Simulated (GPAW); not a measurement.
## BaF2 (Fm-3m): refractive index against wavelength

The refractive index of BaF2 (Fm-3m) below the direct gap (6.49 eV on the mesh) is read from one computed spectrum, n = √(Re ε).

Cell: a, b, c = 4.384, 4.384, 4.384 Å (primitive vectors), 3 atoms.

Method: GPAW 26.7.0, LDA, RPA, k-mesh 8×8×8, local fields up to 50 eV, Lorentzian half width 0.15 eV.

Launch of the response step: `OMP_NUM_THREADS=1 python df.py`. The run took 69 s, its band step included, on 1 thread of Arm Neoverse V1, with other jobs on the host.

```
wavelength (nm)  photon energy E (eV)       n
            633                 1.959  1.5288
            532                 2.331  1.5340
            450                 2.755  1.5415
            405                 3.061  1.5478
            365                 3.397  1.5560
            308                 4.025  1.5750
            266                 4.661       ?
```

In the single-oscillator model n² − 1 = E₀E_d/(E₀² − E²), so 1/(n² − 1) = E₀/E_d − E²/(E₀E_d) is linear in E².

Working, on the rows shown:

| x = E² (eV²) | y = 1/(n² − 1) |
| --- | --- |
| 3.83641 | 0.747815 |
| 5.43137 | 0.739013 |
| 7.59115 | 0.726627 |
| 9.37179 | 0.716494 |
| 11.5384 | 0.703662 |
| 16.2043 | 0.67539 |

Means: x̄ = 8.9956, ȳ = 0.71817. Σ(x − x̄)(y − ȳ) = -0.585, Σ(x − x̄)² = 99.87. Slope = -0.585 / 99.87 = -0.005858; intercept = ȳ − slope · x̄ = 0.77086. Turned back into n, the line misses the rows shown by at most 0.00038.

What does the fit predict for the withheld row, and how well does it do?

At x = 21.725 the line gives y = 0.6436, that is 1.5981. The run gave 1.6006, so the extrapolation is off by 0.0025, 4 % of the range in the table.

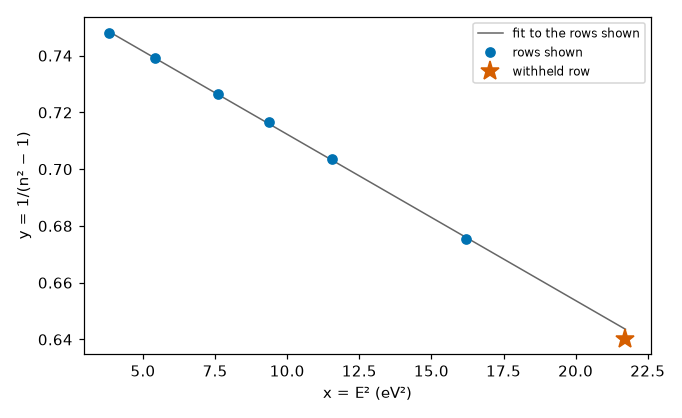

Refitted with all rows, the slope is -0.006011 and the intercept 0.77204. These give E₀ = √(intercept/−slope) = 11.33 eV and E_d = E₀/intercept = 14.7 eV; E₀ is 1.7 times the direct gap. The electronic limit at long wavelengths, without lattice vibrations, is n = √(1 + 1/intercept) = 1.515. Excitons are left out; LDA gaps are as a rule too small. The values come from a sum over the points of one k-mesh and carry its error, which grows as the direct gap shrinks. This version of GPAW has incomplete matrix elements in the optical limit, which can lower ε − 1 by up to a tenth where first-row anions or d states rule. Spin-orbit coupling is left out.

[Logs are printed without paths, hosts, clocks, repeated set-up lines and the standing remarks that a program may print on its own settings, such as how far it seeks lower states.]
